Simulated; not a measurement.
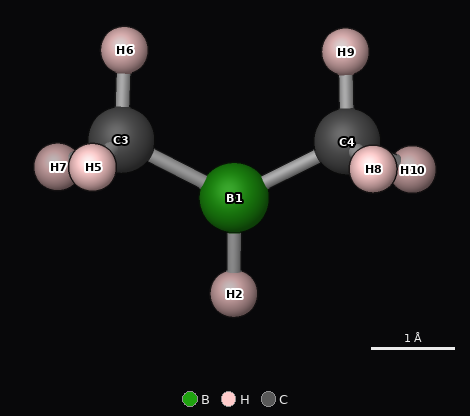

Figure 1. The input geometry (ball-and-stick view, seen at a tilt; atoms are numbered from 1 in the order of the input).

## C$_{2}$H$_{7}$B: geometry relaxation (part 1 of 2)

- system: C$_{2}$H$_{7}$B
- method: RKS PBE0-D4/def2-TZVP

Figures and captions count atoms from 1; the log counts them from 0 in places.

## Input file
```yaml
crystal:
  periodic: [false, false, false]
  atoms:
    - {symbol: B, position_ang: [-0.783938, 0.678438, 0.267462]}
    - {symbol: H, position_ang: [-1.458003, 0.985156, -0.683345]}
    - {symbol: C, position_ang: [0.414732, 1.601688, 0.644239]}
    - {symbol: C, position_ang: [-1.239741, -0.540718, 1.126120]}
    - {symbol: H, position_ang: [-0.024775, 2.481161, 1.140979]}
    - {symbol: H, position_ang: [1.133786, 1.164550, 1.340264]}
    - {symbol: H, position_ang: [0.941944, 2.004342, -0.224839]}
    - {symbol: H, position_ang: [-2.078238, -0.179610, 1.742544]}
    - {symbol: H, position_ang: [-0.483725, -0.932904, 1.809690]}
    - {symbol: H, position_ang: [-1.658906, -1.357699, 0.532642]}
basis:
  gaussian: {orbitals: def2-TZVP}
hamiltonian: {xc: pbe0, dispersion: d4}
relax: {f_tol: 0.005, max_steps: 200}
```

Command:
```bash
dft run in.yaml --threads 8 --pin off --events-out ev --progress --plain --max-ram 19148MiB
```

## Output
```
Functional definition: PBE0
  name "PBE0"
  cite "Adamo & Barone, J. Chem. Phys. 110, 6158 (1999) doi:10.1063/1.478522"
  cite "Perdew, Burke & Ernzerhof, Phys. Rev. Lett. 77, 3865 (1996) doi:10.1103/PhysRevLett.77.3865"
  parent pbe
  parameter a = 0.25
  parameter kappa = 0.804
  parameter beta = 0.06672455060314922
  exchange = (1 - a)*pbe_x(kappa = kappa, mu = beta*pi^2/3) + a*exact_x
  correlation = pbe_c(beta = beta)
837 factors; their error is unknown
mean field evaluation 1: about -2852.7682 eV, gradient 6.3e1 eV
mean field evaluation 2: about -2851.0166 eV, gradient 6.4e1 eV
mean field evaluation 4: about -2861.7177 eV, gradient 1.2e0 eV
mean field evaluation 8: about -2861.7126 eV, gradient 3.4e-1 eV
mean field evaluation 16: about -2861.7128 eV, gradient 2.3e-5 eV
mean field -2861.71276580 eV, -105.1660044045 hartree, gradient 2.3e-5 eV, S^2 0.000000; 0 other end points of the search recorded, 0 dependent functions left out
the calculation of the forces begins
reference -2861.71279507 eV, -105.1660054803 hartree; 12, 12 occupied and 123, 123 virtual orbitals, 837 factors
relax step   1: F+E_penalty+E_count = -2861.81388916 eV  Δ(F+E_penalty+E_count) = +0.000e0 eV  max|allowed force component| = 5.626e-2 eV/Å  Δτ_max = 0.0000 Å  (25 SCF iters, accepted)
these checks for a lower state are left out or cut short: starts, cluster_reference, orbital_swaps, neighbouring_geometries, increment
837 factors; their error is unknown
mean field -2861.71296134 eV, -105.1660115905 hartree, gradient 1.3e-5 eV, S^2 0.000000; 0 other end points of the search recorded, 0 dependent functions left out
[... from here on the field's lines of each further geometry are left out, up to the last ...]
relax step   2: F+E_penalty+E_count = -2861.81407610 eV  Δ(F+E_penalty+E_count) = -1.869e-4 eV  max|allowed force component| = 7.643e-2 eV/Å  Δτ_max = 0.0191 Å  (29 SCF iters, accepted)
relax step   3: F+E_penalty+E_count = -2861.81454859 eV  Δ(F+E_penalty+E_count) = -4.725e-4 eV  max|allowed force component| = 1.827e-2 eV/Å  Δτ_max = 0.0062 Å  (29 SCF iters, accepted)
relax step   4: F+E_penalty+E_count = -2861.81478197 eV  Δ(F+E_penalty+E_count) = -2.334e-4 eV  max|allowed force component| = 8.593e-3 eV/Å  Δτ_max = 0.0080 Å  (29 SCF iters, accepted)
relax step   5: F+E_penalty+E_count = -2861.81552183 eV  Δ(F+E_penalty+E_count) = -7.399e-4 eV  max|allowed force component| = 3.595e-2 eV/Å  Δτ_max = 0.0410 Å  (28 SCF iters, accepted)
relax step   6: F+E_penalty+E_count = -2861.81598962 eV  Δ(F+E_penalty+E_count) = -4.678e-4 eV  max|allowed force component| = 6.352e-2 eV/Å  Δτ_max = 0.0390 Å  (28 SCF iters, accepted)
relax step   7: F+E_penalty+E_count = -2861.81630685 eV  Δ(F+E_penalty+E_count) = -3.172e-4 eV  max|allowed force component| = 6.835e-2 eV/Å  Δτ_max = 0.0184 Å  (29 SCF iters, accepted)
relax step   8: F+E_penalty+E_count = -2861.81665283 eV  Δ(F+E_penalty+E_count) = -3.460e-4 eV  max|allowed force component| = 5.757e-2 eV/Å  Δτ_max = 0.0244 Å  (28 SCF iters, accepted)
relax step   9: F+E_penalty+E_count = -2861.81687152 eV  Δ(F+E_penalty+E_count) = -2.187e-4 eV  max|allowed force component| = 4.422e-2 eV/Å  Δτ_max = 0.0215 Å  (29 SCF iters, accepted)
relax step  10: F+E_penalty+E_count = -2861.81705926 eV  Δ(F+E_penalty+E_count) = -1.877e-4 eV  max|allowed force component| = 3.227e-2 eV/Å  Δτ_max = 0.0298 Å  (28 SCF iters, accepted)
relax step  11: F+E_penalty+E_count = -2861.81672006 eV  Δ(F+E_penalty+E_count) = +3.392e-4 eV  max|allowed force component| = 6.989e-2 eV/Å  Δτ_max = 0.0511 Å  (28 SCF iters, rejected (line search))
relax step  12: F+E_penalty+E_count = -2861.81722832 eV  Δ(F+E_penalty+E_count) = -1.691e-4 eV  max|allowed force component| = 9.715e-3 eV/Å  Δτ_max = 0.0249 Å  (28 SCF iters, accepted)
relax step  13: F+E_penalty+E_count = -2861.81727831 eV  Δ(F+E_penalty+E_count) = -4.999e-5 eV  max|allowed force component| = 8.626e-3 eV/Å  Δτ_max = 0.0197 Å  (29 SCF iters, accepted)
relax step  14: F+E_penalty+E_count = -2861.81731930 eV  Δ(F+E_penalty+E_count) = -4.099e-5 eV  max|allowed force component| = 7.459e-3 eV/Å  Δτ_max = 0.0254 Å  (28 SCF iters, accepted)
relax step  15: F+E_penalty+E_count = -2861.81733858 eV  Δ(F+E_penalty+E_count) = -1.929e-5 eV  max|allowed force component| = 5.600e-3 eV/Å  Δτ_max = 0.0182 Å  (29 SCF iters, accepted)
relax step  16: F+E_penalty+E_count = -2861.81735009 eV  Δ(F+E_penalty+E_count) = -1.150e-5 eV  max|allowed force component| = 7.063e-3 eV/Å  Δτ_max = 0.0185 Å  (29 SCF iters, accepted)
relax step  17: F+E_penalty+E_count = -2861.81735806 eV  Δ(F+E_penalty+E_count) = -7.976e-6 eV  max|allowed force component| = 4.834e-3 eV/Å  Δτ_max = 0.0136 Å  (29 SCF iters, accepted)
relax step  18: F+E_penalty+E_count = -2861.81736406 eV  Δ(F+E_penalty+E_count) = -5.993e-6 eV  max|allowed force component| = 4.693e-3 eV/Å  Δτ_max = 0.0161 Å  (29 SCF iters, accepted)
relax step  19: F+E_penalty+E_count = -2861.81736656 eV  Δ(F+E_penalty+E_count) = -2.502e-6 eV  max|allowed force component| = 1.166e-2 eV/Å  Δτ_max = 0.0219 Å  (29 SCF iters, accepted)
relax step  20: F+E_penalty+E_count = -2861.81733751 eV  Δ(F+E_penalty+E_count) = +2.904e-5 eV  max|allowed force component| = 1.992e-2 eV/Å  Δτ_max = 0.0109 Å  (29 SCF iters, rejected (line search))
relax step  21: F+E_penalty+E_count = -2861.81737549 eV  Δ(F+E_penalty+E_count) = -8.929e-6 eV  max|allowed force component| = 4.905e-3 eV/Å  Δτ_max = 0.0042 Å  (30 SCF iters, accepted)
relax step  22: F+E_penalty+E_count = -2861.81738667 eV  Δ(F+E_penalty+E_count) = -1.119e-5 eV  max|allowed force component| = 5.604e-3 eV/Å  Δτ_max = 0.0112 Å  (29 SCF iters, accepted)
relax step  23: F+E_penalty+E_count = -2861.81739842 eV  Δ(F+E_penalty+E_count) = -1.175e-5 eV  max|allowed force component| = 5.477e-3 eV/Å  Δτ_max = 0.0067 Å  (29 SCF iters, accepted)
relax step  24: F+E_penalty+E_count = -2861.81741304 eV  Δ(F+E_penalty+E_count) = -1.462e-5 eV  max|allowed force component| = 6.169e-3 eV/Å  Δτ_max = 0.0069 Å  (29 SCF iters, accepted)
relax step  25: F+E_penalty+E_count = -2861.81743190 eV  Δ(F+E_penalty+E_count) = -1.886e-5 eV  max|allowed force component| = 6.951e-3 eV/Å  Δτ_max = 0.0069 Å  (29 SCF iters, accepted)
relax step  26: F+E_penalty+E_count = -2861.81745665 eV  Δ(F+E_penalty+E_count) = -2.475e-5 eV  max|allowed force component| = 7.735e-3 eV/Å  Δτ_max = 0.0071 Å  (29 SCF iters, accepted)
relax step  27: F+E_penalty+E_count = -2861.81748948 eV  Δ(F+E_penalty+E_count) = -3.283e-5 eV  max|allowed force component| = 9.339e-3 eV/Å  Δτ_max = 0.0074 Å  (30 SCF iters, accepted)
relax step  28: F+E_penalty+E_count = -2861.81753330 eV  Δ(F+E_penalty+E_count) = -4.381e-5 eV  max|allowed force component| = 1.197e-2 eV/Å  Δτ_max = 0.0079 Å  (29 SCF iters, accepted)
relax step  29: F+E_penalty+E_count = -2861.81759186 eV  Δ(F+E_penalty+E_count) = -5.856e-5 eV  max|allowed force component| = 1.489e-2 eV/Å  Δτ_max = 0.0089 Å  (29 SCF iters, accepted)
relax step  30: F+E_penalty+E_count = -2861.81766983 eV  Δ(F+E_penalty+E_count) = -7.797e-5 eV  max|allowed force component| = 1.785e-2 eV/Å  Δτ_max = 0.0099 Å  (29 SCF iters, accepted)
relax step  31: F+E_penalty+E_count = -2861.81777226 eV  Δ(F+E_penalty+E_count) = -1.024e-4 eV  max|allowed force component| = 2.035e-2 eV/Å  Δτ_max = 0.0111 Å  (30 SCF iters, accepted)
relax step  32: F+E_penalty+E_count = -2861.81790322 eV  Δ(F+E_penalty+E_count) = -1.310e-4 eV  max|allowed force component| = 2.361e-2 eV/Å  Δτ_max = 0.0127 Å  (30 SCF iters, accepted)
relax step  33: F+E_penalty+E_count = -2861.81806356 eV  Δ(F+E_penalty+E_count) = -1.603e-4 eV  max|allowed force component| = 2.738e-2 eV/Å  Δτ_max = 0.0141 Å  (29 SCF iters, accepted)
relax step  34: F+E_penalty+E_count = -2861.81824942 eV  Δ(F+E_penalty+E_count) = -1.859e-4 eV  max|allowed force component| = 2.975e-2 eV/Å  Δτ_max = 0.0149 Å  (30 SCF iters, accepted)
relax step  35: F+E_penalty+E_count = -2861.81845408 eV  Δ(F+E_penalty+E_count) = -2.047e-4 eV  max|allowed force component| = 3.006e-2 eV/Å  Δτ_max = 0.0149 Å  (29 SCF iters, accepted)
relax step  36: F+E_penalty+E_count = -2861.81867118 eV  Δ(F+E_penalty+E_count) = -2.171e-4 eV  max|allowed force component| = 3.030e-2 eV/Å  Δτ_max = 0.0146 Å  (29 SCF iters, accepted)
relax step  37: F+E_penalty+E_count = -2861.81889585 eV  Δ(F+E_penalty+E_count) = -2.247e-4 eV  max|allowed force component| = 3.195e-2 eV/Å  Δτ_max = 0.0142 Å  (29 SCF iters, accepted)
relax step  38: F+E_penalty+E_count = -2861.80117180 eV  Δ(F+E_penalty+E_count) = +1.772e-2 eV  max|allowed force component| = 4.250e-1 eV/Å  Δτ_max = 0.1980 Å  (27 SCF iters, rejected (line search))
relax step  39: F+E_penalty+E_count = -2861.81942327 eV  Δ(F+E_penalty+E_count) = -5.274e-4 eV  max|allowed force component| = 3.440e-2 eV/Å  Δτ_max = 0.0333 Å  (28 SCF iters, accepted)
relax step  40: F+E_penalty+E_count = -2861.81953154 eV  Δ(F+E_penalty+E_count) = -1.083e-4 eV  max|allowed force component| = 1.674e-1 eV/Å  Δτ_max = 0.0978 Å  (27 SCF iters, accepted)
relax step  41: F+E_penalty+E_count = -2861.82061579 eV  Δ(F+E_penalty+E_count) = -1.084e-3 eV  max|allowed force component| = 3.832e-2 eV/Å  Δτ_max = 0.0222 Å  (29 SCF iters, accepted)
relax step  42: F+E_penalty+E_count = -2861.82063102 eV  Δ(F+E_penalty+E_count) = -1.524e-5 eV  max|allowed force component| = 4.626e-2 eV/Å  Δτ_max = 0.0027 Å  (30 SCF iters, accepted)
relax step  43: F+E_penalty+E_count = -2861.82066220 eV  Δ(F+E_penalty+E_count) = -3.118e-5 eV  max|allowed force component| = 6.590e-2 eV/Å  Δτ_max = 0.0286 Å  (28 SCF iters, accepted)
relax step  44: F+E_penalty+E_count = -2861.82112275 eV  Δ(F+E_penalty+E_count) = -4.605e-4 eV  max|allowed force component| = 2.020e-2 eV/Å  Δτ_max = 0.0162 Å  (29 SCF iters, accepted)
relax step  45: F+E_penalty+E_count = -2861.82127247 eV  Δ(F+E_penalty+E_count) = -1.497e-4 eV  max|allowed force component| = 1.657e-2 eV/Å  Δτ_max = 0.0222 Å  (28 SCF iters, accepted)
relax step  46: F+E_penalty+E_count = -2861.82133130 eV  Δ(F+E_penalty+E_count) = -5.882e-5 eV  max|allowed force component| = 1.293e-2 eV/Å  Δτ_max = 0.0146 Å  (29 SCF iters, accepted)
the calculation of the forces begins
reference -2861.72023043 eV, -105.1662787246 hartree; 12, 12 occupied and 123, 123 virtual orbitals, 837 factors
relax step  47: F+E_penalty+E_count = -2861.82134980 eV  Δ(F+E_penalty+E_count) = -1.851e-5 eV  max|allowed force component| = 2.548e-3 eV/Å  Δτ_max = 0.0070 Å  (29 SCF iters, accepted)
837 factors; their error is unknown
mean field evaluation 352: about -2861.7336 eV, gradient 5.2e-2 eV
```

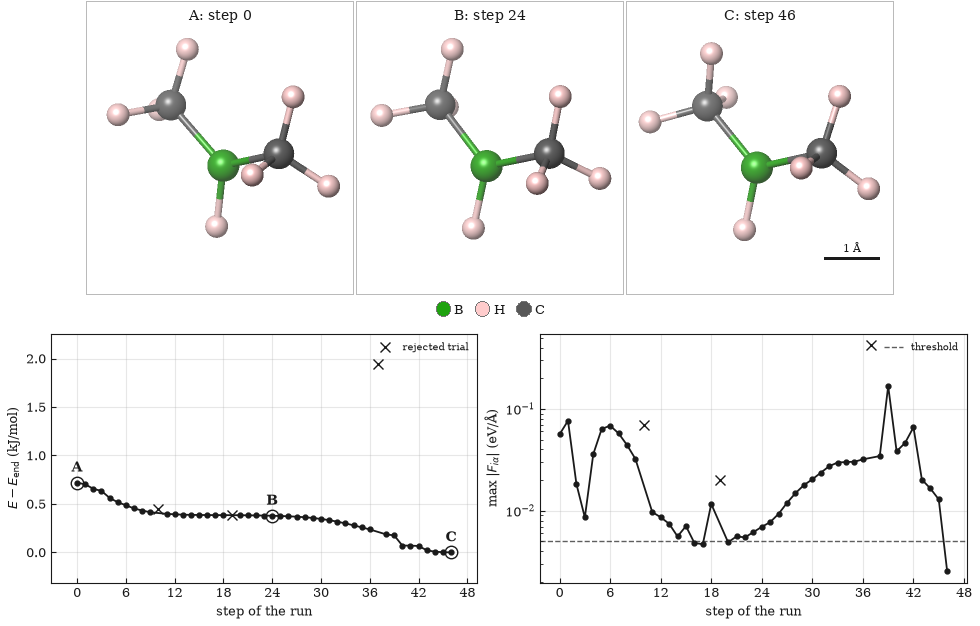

Figure 2. Frames of the relaxation (ball-and-stick view, seen at a tilt) above the curves, on which the letters mark them (the first geometry is step 0 here and step 1 in the log).

Run time: the PBE0-D4/def2-TZVP relaxation behind this (10 atoms in its input) took 71 s on 8 threads of Intel Xeon at 2.5 GHz. The host was shared with other jobs. The program was a development build.
